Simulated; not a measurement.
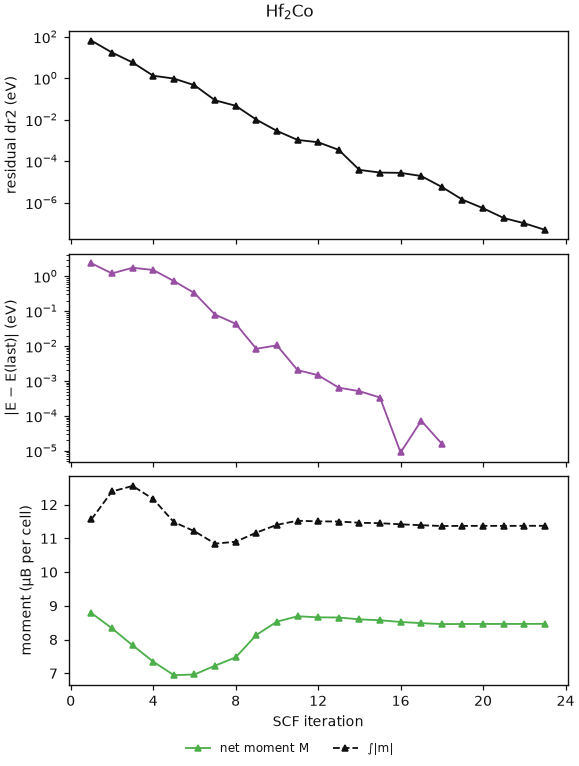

The plot shows the SCF iterations of a calculation: density residual dr2, distance of the Harris–Foulkes energy from its last value, magnetic moments. Energy differences below 3 × 10⁻⁶ eV aren't drawn. dr2 is the charge part; the magnetisation has a residual of its own.

System: Hf2Co (Fd-3m, 12 atoms in the cell).
Method: DFT r2SCAN, scalar-relativistic, plane waves, PAW; cutoff 500 eV, 8×8×6 k-mesh, Gaussian smearing of 0.1 eV, collinear spins.

Q: How did this run end?

A: It did not finish: the time limit cut it off after 23 iterations. The residual is still falling at the last step (down to 5 × 10⁻⁸).

Q: Read the residual at the first and at the last step drawn.

A: It starts near 70 and ends near 5 × 10⁻⁸ eV.

Q: How do the moments develop?

A: The net moment goes from 8.8 to 8.5 μB per cell, with excursions between 6.9 and 8.8 on the way, though in an unconverged run this needn't be final.

Run time: the r2SCAN cell relaxation behind this (12 atoms in its input) was stopped at its time limit after 11 min of wall time on 2 threads of virtual AMD Turin (Zen 5), with a peak memory of 3.9 GiB. The host was shared, so the time is rough. The program was a development build.
